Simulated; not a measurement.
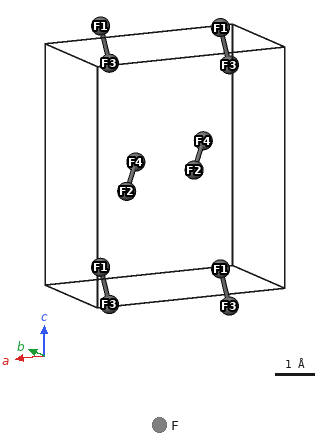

**Figure 1.** The input geometry (ball-and-stick view of the cell 2 times as large as that of the calculation, set on its symmetry axes, seen at an oblique angle; atoms are numbered from 1 in the order of the input). Near neighbours in the crystal (not all of them lie inside the picture): F has 1 F at 1.07 Å.

# Run report: F, single-point calculation

F (4 atoms in the cell), computed with DFT PBE+D3(BJ), scalar-relativistic, plane waves, PAW, no spin polarisation.

The structure derives from an entry of the Crystallography Open Database. Figures and captions count atoms from 1; the log counts them from 0 in places.

The input:
```yaml
crystal:
  lattice:
    - [2.6799568887, -1.7033667864, 0.2828237142]
    - [2.6799568887, 1.7033667864, 0.2828237142]
    - [-0.7949966387, 0.0, 6.4160639725]
  atoms:
    - { symbol: F, position: [0.9138648456, 0.585548145, 0.0689225333] }
    - { symbol: F, position: [0.414451855, 0.0861351544, 0.4310774667] }
    - { symbol: F, position: [0.0861351544, 0.414451855, 0.9310774667] }
    - { symbol: F, position: [0.585548145, 0.9138648456, 0.5689225333] }
basis:
  ecutwfc: 520.0
kpoints:
  mp_grid: { grid: [8, 8, 4] }
hamiltonian:
  xc: pbe
  dispersion: d3bj
scf:
  occupations: { method: gaussian, width: 0.05 }
output:
  forces: true
  stress: true
  eigenvalues: true
```

Run as:
```bash
dft run input.yaml --threads 1 --pin off --max-ram 2048MiB --backend cpu --events-out ev --progress --plain --runs-dir out
```

Output:
```
Engine: dft, aarch64-unknown-linux-gnu
Pseudopotentials: kind: paw
Pseudopotential: F, paw, valence charge 7, recommended cutoff 420 eV (normal), F.paw
Functional definition: PBE
  parameter kappa = 0.804
  parameter beta = 0.06672455060314922
  exchange = pbe_x(kappa = kappa, mu = beta*pi^2/3)
  correlation = pbe_c(beta = beta)
Crystal: 4 atoms, lattice volume = 59.344 Å³
Basis set: ecut = 520 eV, 1593 PW (Γ), exchange–correlation on 48×48×100 points (8 copies of the dense FFT grid, shifted against one another)
Bands: 18, of which v1, the nominal top of the filled ones, is band 14 counted from 1 (13 counted from 0)
Symmetry: 4 space group operations
Space group: C2/c (ITA 15), of the structure as read, at distance tolerance 3.9e-5 Å
k-points: 78 of 256
Non-local potential: F, projectors of the file, l = 0: 2, l = 1: 2, l = 2: 1
PAW form: soft (Blöchl's): semilocal exchange-correlation on the pseudo side does not see the compensation charge
PAW one-centre angular grid: F, 110 points (default); XC on 64 Gauss nodes
Initial density: superposition of atomic densities (neutral atoms: chi_scale 0, normalization atom), corrected by the library's trained network
Initial wavefunctions: pseudopotential atomic-orbital guess
Functional: x = pbe(κ = 0.804, μ = 0.2195149727645171), c = pbe(β = 0.06672455060314922)
SCF iter   1: F=—  HF=-3213.429320 eV  |F-HF|=—  |Δ(HF+E_count)|=         —  Δρ=6.25e-3  dr2=6.44e-3  ethr=1.77e-3  ⟨swp⟩=5.5  Hψ=7230  notcnv=0
preconditioner: auto → Resta (q_TF=auto, 2.407 Å⁻¹)  ε∞=2.7  [insulator: Δε(μ)=7.119 eV  Ē_g=18.188 eV  σ=0.050 eV  W_gap=1.00  n_scr=18 (ndim 8)  ℏωp=23.6 eV  f_vac=0.354  D(μ)=0.00/eV (n_scr^D=0)  ε∞_Penn≈2.7]
SCF iter   2: F=—  HF=-3213.444742 eV  |F-HF|=—  |Δ(HF+E_count)|=   1.54e-2  Δρ=2.53e-3  dr2=9.79e-4  ethr=2.30e-5  ⟨swp⟩=2.1  Hψ=3126  notcnv=0
SCF iter   3: F=—  HF=-3213.447721 eV  |F-HF|=—  |Δ(HF+E_count)|=   2.98e-3  Δρ=5.73e-4  dr2=6.19e-5  ethr=3.50e-6  ⟨swp⟩=2.7  Hψ=2671  notcnv=0
SCF iter   4: F=—  HF=-3213.447929 eV  |F-HF|=—  |Δ(HF+E_count)|=   2.07e-4  Δρ=6.80e-5  dr2=1.85e-6  ethr=2.21e-7  ⟨swp⟩=2.4  Hψ=2359  notcnv=0
iter 5 did not close the SCF: its close was put off for the readings that it lacked (scf_convergence_deferred on its scf_iter line)
SCF iter   5: F=-3213.447932 eV  HF=-3213.447932 eV  |F-HF|=7.37e-8  |Δ(HF+E_count)|=   3.63e-6  Δρ=1.07e-5  dr2=6.98e-8  ethr=6.61e-9  ⟨swp⟩=2.0  Hψ=2087  notcnv=0
SCF iter   6: F=-3213.447932 eV  HF=-3213.447932 eV  |F-HF|=1.86e-9  |Δ(HF+E_count)|=   8.28e-8  Δρ=2.30e-6  dr2=1.90e-9  ethr=2.49e-10  ⟨swp⟩=2.7  Hψ=5082  notcnv=0
SCF 1 converged in 6 iterations: F = -3213.447932 eV  dr2 = 1.90e-9
  greatest PAW one-centre occupation: 0.937 electrons in one spin orbital (limit 2), on the F atom at site 3 (counted from 0), in its partial waves of l = 0
```

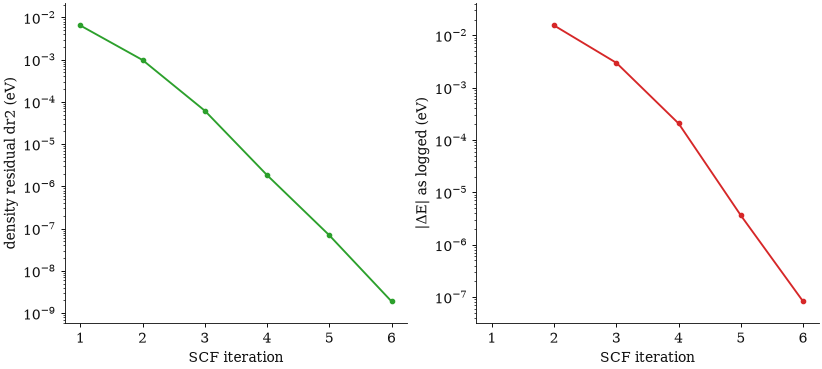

**Figure 2.** Convergence of the self-consistent field: density residual dr2 and size of the energy change against the SCF iteration. The residual falls at every step.

```
SCF converged after 6 iterations
Free energy (F): -3213.447932 eV
Harris-Foulkes:  -3213.447932 eV  (|F-HF|=1.86e-9)
Internal energy: -3213.447932 eV  (E = F + TS)
E sigma→0 (E₀):  -3213.447932 eV
Fermi energy:    2.663050 eV
--- Per-component energies (eV) ---
  E_band       = -349.502896
  E_kinetic    = 840.369475
  E_local      = -3253.521110  (includes V_loc(G=0)·N_el)
  E_nonlocal   = 308.114593
  E_hartree    = 1214.260910
  E_xc         = -314.345830
  E_vxc        = -402.945476  (∫ρ·V_xc dr)
  E_paw        = -807.798161  (= ΣΔE_a)
  E_vpaw       = -270.045366  (= ΣTr[D̂ρ^β])
  E_aug_tail   = 0.002805  (compensation charges beyond the density's cutoff)
  E_ewald      = -1200.403583
  E_disp       = -0.127031  (pairwise vdW)
  E_smearing   = -0.000000  (= −TS)
  E_closure    = 0.000000  (closes the sum)
  Σ components = -3213.447932   (vs F -3213.447932, Δ=0.00e0)
--- Forces (eV/Å), atoms counted from 1 ---
  atom   1  F     -3.92089700    20.36246916    30.80609173
  atom   2  F      3.92089700    20.36246916   -30.80609173
  atom   3  F      3.92089700   -20.36246916   -30.80609173
  atom   4  F     -3.92089700   -20.36246916    30.80609173
  max |Σ_I F_I| component: 7.11e-15 eV/Å
--- Stress (GPa, compression-positive) ---
        2.591533       0.000000     -18.767782
        0.000000      65.168809       0.000000
      -18.767753       0.000000     147.663516
  P = ⅓ Tr σ = 71.8080 GPa (718.080 kbar)
--- Band table (eV; the first three rows and the last of 78) ---
  k-point 0: bands = ["-35.9858", "-35.9652", "-18.7495", "-18.4506", "-11.1171", "-10.4814", "-9.8216", "-9.7459", "-9.6757", "-9.6541", "-1.3039", "-1.2032", "-0.9746", "-0.9548", "6.2147", "7.1852", "9.0809", "10.9171"]
  k-point 1: bands = ["-35.9828", "-35.9683", "-18.7077", "-18.4963", "-11.0357", "-10.5954", "-9.7862", "-9.7418", "-9.6725", "-9.6572", "-1.2931", "-1.2217", "-0.9718", "-0.9578", "6.2577", "6.8402", "9.7601", "10.9373"]
  k-point 2: bands = ["-35.9754", "-35.9754", "-18.6038", "-18.6038", "-10.8291", "-10.8291", "-9.7469", "-9.7469", "-9.6649", "-9.6649", "-1.2612", "-1.2612", "-0.9648", "-0.9648", "6.4412", "6.4412", "10.7103", "10.7103"]
  k-point 77: bands = ["-35.9301", "-35.9301", "-18.5603", "-18.5603", "-10.6202", "-10.6202", "-10.3708", "-10.3708", "-9.8508", "-9.8508", "-1.2771", "-1.2771", "-1.1906", "-1.1906", "9.7317", "9.7317", "10.3991", "10.3991"]
```

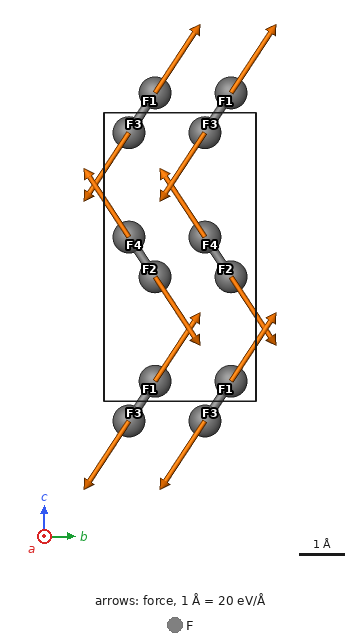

**Figure 3.** Forces on the atoms as orange arrows (ball-and-stick view of the cell 2 times as large as that of the calculation, set on its symmetry axes, along the a axis; atoms are numbered from 1 in the order of the input). The largest act on all 4 F atoms (37.14 eV/Å). The geometry is not a stationary point of this energy.

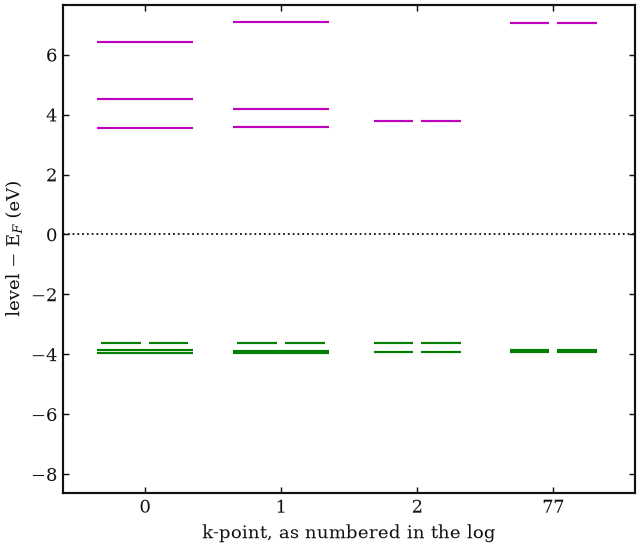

**Figure 4.** Kohn–Sham levels near the Fermi level (dotted) at the few k-points that the log prints; levels within 0.02 eV of each other stand side by side. Among these points the highest filled and lowest empty levels are 7.17 eV apart; the gap on the full mesh, 7.10 eV, has an edge at a point that isn't printed.

Key numbers:

| quantity | value |
| --- | --- |
| outcome | converged |
| space group (tolerance 0.01 Å) | C2/c (15) |
| electrons treated | 28 |
| free energy | −3213.4479 eV |
| Fermi energy | 2.663 eV |
| gap on the k-point mesh | 7.10 eV |
| pressure | 71.81 GPa |
| largest force (length of the vector) | 37.135 eV/Å |
| hardware | 1 thread of Arm Neoverse V2, 24 GiB of memory available, shared host |
| wall time | 3.9 s |
| peak memory | 0.35 GiB |
